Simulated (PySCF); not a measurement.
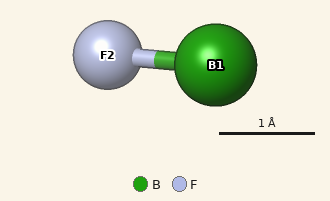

Figure 1. The structure as given in the input (ball-and-stick view, seen at a tilt; atoms are numbered from 1 in the order of the input). Bond lengths as drawn: B–F 1.31 Å.

# Frequency calculation of BF

- system: BF (13768-60-0)
- method: PW6B95/4-31G, RKS, dispersion D3(0) (PySCF 2.14.0)

The geometry was optimised with PW6B95/4-31G symmetrised. Figures and captions count atoms from 1; the log counts them from 0 in places.

## What the program printed
```
PySCF version 2.14.0

[INPUT] num. atoms = 2
[INPUT] num. electrons = 14
[INPUT] charge = 0
[INPUT] spin (= nelec alpha-beta = 2S) = 0
[INPUT] symmetry False subgroup None
[INPUT] Mole.unit = angstrom
[INPUT] Cartesian GTO integrals (6d 10f)
[INPUT] Symbol           X                Y                Z      unit          X                Y                Z       unit  Magmom
[INPUT]  1 B      0.000000000000   0.000000000000  -0.656689000000 AA    0.000000000000   0.000000000000  -1.240962359015 Bohr   0.0
[INPUT]  2 F      0.000000000000   0.000000000000   0.656689000000 AA    0.000000000000   0.000000000000   1.240962359015 Bohr   0.0

nuclear repulsion = 18.131089824407
number of shells = 10
number of NR pGTOs = 40
number of NR cGTOs = 18
basis = 4-31g
ecp = {}

******** <class 'pyscf.df.df_jk.DFRKS'> ********
method = DFRKS
initial guess = minao
damping factor = 0
level_shift factor = 0
DIIS = <class 'pyscf.scf.diis.CDIIS'>
diis_start_cycle = 1
diis_space = 8
diis_damp = 0
SCF conv_tol = 1e-09
SCF conv_tol_grad = None
SCF max_cycles = 50
direct_scf = False
XC library pyscf.dft.libxc version 7.0.0
    S. Lehtola, C. Steigemann, M. J.T. Oliveira, and M. A.L. Marques.,  SoftwareX 7, 1–5 (2018)
XC functionals = pw6b95
    Y. Zhao and D. G. Truhlar.,  J. Phys. Chem. A 109, 5656 (2005)
radial grids:
    Treutler-Ahlrichs [JCP 102, 346 (1995); DOI:10.1063/1.469408] (M4) radial grids

becke partition: Becke, JCP 88, 2547 (1988); DOI:10.1063/1.454033
pruning grids: <function nwchem_prune>
grids dens level: 3
symmetrized grids: False
atomic radii adjust function: <function treutler_atomic_radii_adjust>
small_rho_cutoff = 0
Set gradient conv threshold to 3.16228e-05
Initial guess from minao.
tot grids = 28312
******** <class 'pyscf.df.df.DF'> ********
auxbasis = cc-pvdz-jkfit
Calc dispersion correction with DFTD3.
Parameters: xc=pw6b95, version=d3zero, atm=False
init E= -124.685181542243
  HOMO = -0.275361255765447  LUMO = -0.0381508180973418  gap/eV = 6.45482
cycle= 1 E= -124.596470956337  delta_E= 0.0887  |g|= 0.489  |ddm|= 1.25
  HOMO = -0.298667921227229  LUMO = -0.0229414532081631  gap/eV = 7.50290
cycle= 2 E= -124.490491137134  delta_E= 0.106  |g|= 0.948  |ddm|= 0.683
  HOMO = -0.282027953697615  LUMO = -0.0219606010407844  gap/eV = 7.07679
cycle= 3 E= -124.638748806369  delta_E= -0.148  |g|= 0.0113  |ddm|= 0.469
  HOMO = -0.286201706033066  LUMO = -0.022908850365246  gap/eV = 7.16456
cycle= 4 E= -124.638792875242  delta_E= -4.41e-05  |g|= 0.00496  |ddm|= 0.0259
  HOMO = -0.284912262537129  LUMO = -0.0219447853536163  gap/eV = 7.15571
cycle= 5 E= -124.638798566038  delta_E= -5.69e-06  |g|= 0.000176  |ddm|= 0.00608
  HOMO = -0.284995197838047  LUMO = -0.0220467734008332  gap/eV = 7.15519
cycle= 6 E= -124.638798573428  delta_E= -7.39e-09  |g|= 4.89e-05  |ddm|= 0.000235
  HOMO = -0.284996869417451  LUMO = -0.0220451426948954  gap/eV = 7.15528
cycle= 7 E= -124.638798573829  delta_E= -4.01e-10  |g|= 5.24e-06  |ddm|= 2.84e-05
  HOMO = -0.284997414228337  LUMO = -0.0220454329380902  gap/eV = 7.15529
```

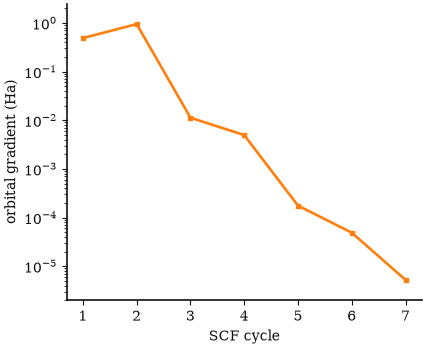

Figure 2. Convergence of the self-consistent field: orbital gradient against the SCF cycle. The residual falls almost steadily, with no more than small rises.

```
Extra cycle  E= -124.638798573822  delta_E= 7.11e-12  |g|= 8.49e-06  |ddm|= 7.75e-06
converged SCF energy = -124.638798573822
total energy: -124.63879857 hartree

WARN: MGGA Hessian is sensitive to dft grids. grids.level 3 may not be dense enough.

Calc dispersion correction with DFTD3.
Parameters: xc=pw6b95, version=d3zero, atm=False

WARN: DFTD3 does not support analytical Hessian, using finite difference

WARN: Mole.unit (angstrom) is changed to Bohr

New geometry
   1 B      0.000005291772   0.000000000000  -0.656689000000 AA    0.000010000000   0.000000000000  -1.240962359015 Bohr
   2 F      0.000000000000   0.000000000000   0.656689000000 AA    0.000000000000   0.000000000000   1.240962359015 Bohr
New geometry
   1 B     -0.000005291772   0.000000000000  -0.656689000000 AA   -0.000010000000   0.000000000000  -1.240962359015 Bohr
   2 F      0.000000000000   0.000000000000   0.656689000000 AA    0.000000000000   0.000000000000   1.240962359015 Bohr
New geometry
   1 B      0.000000000000   0.000005291772  -0.656689000000 AA    0.000000000000   0.000010000000  -1.240962359015 Bohr
   2 F      0.000000000000   0.000000000000   0.656689000000 AA    0.000000000000   0.000000000000   1.240962359015 Bohr
New geometry
   1 B      0.000000000000  -0.000005291772  -0.656689000000 AA    0.000000000000  -0.000010000000  -1.240962359015 Bohr
   2 F      0.000000000000   0.000000000000   0.656689000000 AA    0.000000000000   0.000000000000   1.240962359015 Bohr
New geometry
   1 B      0.000000000000   0.000000000000  -0.656683708228 AA    0.000000000000   0.000000000000  -1.240952359015 Bohr
   2 F      0.000000000000   0.000000000000   0.656689000000 AA    0.000000000000   0.000000000000   1.240962359015 Bohr
New geometry
   1 B      0.000000000000   0.000000000000  -0.656694291772 AA    0.000000000000   0.000000000000  -1.240972359015 Bohr
   2 F      0.000000000000   0.000000000000   0.656689000000 AA    0.000000000000   0.000000000000   1.240962359015 Bohr
New geometry
   1 B      0.000000000000   0.000000000000  -0.656689000000 AA    0.000000000000   0.000000000000  -1.240962359015 Bohr
   2 F      0.000005291772   0.000000000000   0.656689000000 AA    0.000010000000   0.000000000000   1.240962359015 Bohr
New geometry
   1 B      0.000000000000   0.000000000000  -0.656689000000 AA    0.000000000000   0.000000000000  -1.240962359015 Bohr
   2 F     -0.000005291772   0.000000000000   0.656689000000 AA   -0.000010000000   0.000000000000   1.240962359015 Bohr
New geometry
   1 B      0.000000000000   0.000000000000  -0.656689000000 AA    0.000000000000   0.000000000000  -1.240962359015 Bohr
   2 F      0.000000000000   0.000005291772   0.656689000000 AA    0.000000000000   0.000010000000   1.240962359015 Bohr
New geometry
   1 B      0.000000000000   0.000000000000  -0.656689000000 AA    0.000000000000   0.000000000000  -1.240962359015 Bohr
   2 F      0.000000000000  -0.000005291772   0.656689000000 AA    0.000000000000  -0.000010000000   1.240962359015 Bohr
New geometry
   1 B      0.000000000000   0.000000000000  -0.656689000000 AA    0.000000000000   0.000000000000  -1.240962359015 Bohr
   2 F      0.000000000000   0.000000000000   0.656694291772 AA    0.000000000000   0.000000000000   1.240972359015 Bohr
New geometry
   1 B      0.000000000000   0.000000000000  -0.656689000000 AA    0.000000000000   0.000000000000  -1.240962359015 Bohr
   2 F      0.000000000000   0.000000000000   0.656683708228 AA    0.000000000000   0.000000000000   1.240952359015 Bohr
Mode                                 0
Irrep
Freq [cm^-1]                     1292.9555
Reduced mass [au]                  12.8127
Force const [Dyne/A]               12.6199
Char temp [K]                    1860.2751
Normal mode                   x     y     z
       0   B                 0.00  0.00 -0.24
       1   F                 0.00  0.00  0.14
temperature 800.0000 [K]
pressure 101325.00 [Pa]
Rotational constants [GHz] inf 42.52395 42.52395
Symmetry number 1
Zero-point energy (ZPE) 0.00295 [Eh]   7733.591 [J/mol]
                           tot       elec      trans        rot        vib
Entropy [J/mol/K]       232.513      0.000    171.601     57.962      2.950
Cv [J/mol/K]             26.185      0.000     12.472      8.314      5.398
Cp [J/mol/K]             34.499      0.000     20.786      8.314      5.398
Internal energy [J/mol]                      9977.352   6651.568   9409.306
Internal energy [Eh]   -124.62888  -124.63880
Enthalpy [J/mol]                            16628.920   6651.568   9409.306
Enthalpy [Eh]          -124.62635
Gibbs free energy [J/mol]                  -120651.749 -39718.213   7049.388
Gibbs free energy [Eh] -124.69720
```

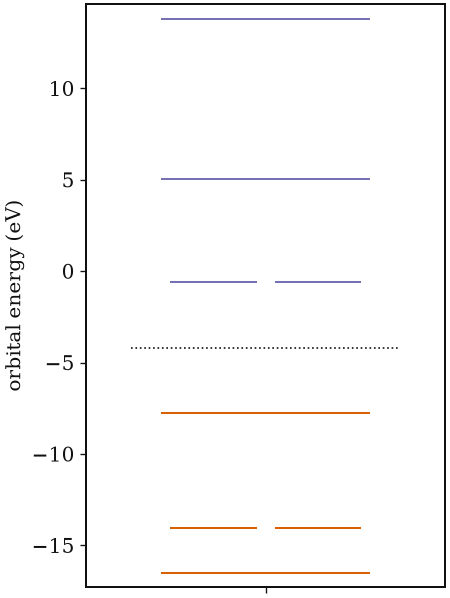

Figure 3. Orbital energies near the frontier; the dotted line parts filled from empty levels, and levels within 0.02 eV of each other stand side by side. Highest filled −7.76 eV, lowest empty −0.60 eV, 7.16 eV apart.

This output came from the following input.

## Input (input.py)
```python
from pyscf import gto, dft, symm
from pyscf.hessian import thermo

mol = gto.M(
    atom='mol.xyz',
    max_memory=1860,
    verbose=4,
    basis='4-31g',
    cart=True,
)

mf = dft.RKS(mol)
mf.xc = 'pw6b95'
mf = mf.density_fit(auxbasis='cc-pvdz-jkfit')
mf.disp = 'd3zero'
mf.kernel()

e_final = mf.e_tot
print(f'total energy: {e_final:.8f} hartree')
hess = mf.Hessian().kernel()
modes = thermo.harmonic_analysis(mol, hess)
thermo.dump_normal_mode(mol, modes)
symm.geom.TOLERANCE = 1e-3  # for the symmetry number
th = thermo.thermo(mf, modes['freq_au'], 800, 101325)
thermo.dump_thermo(mol, th)
```

## File mol.xyz
```
2

B      0.000000     0.000000    -0.656689
F      0.000000     0.000000     0.656689
```

Command:
```bash
OMP_NUM_THREADS=1 python input.py
```

## Key numbers

- outcome: converged
- total energy: −124.638799 hartree
- dispersion energy: −0.000001 hartree
- basis functions: 18
- HOMO: −7.76 eV
- LUMO: −0.60 eV
- zero-point energy: 0.002946 hartree
- dipole moment: 0.41 D
- wavenumbers, lowest and highest: 1293 cm⁻¹
- hardware: 1 thread of Intel Xeon @ 2.50GHz (Skylake/Cascade Lake), 189 GiB of memory available, shared host
- wall time: 7.5 s
- peak memory: 0.24 GiB
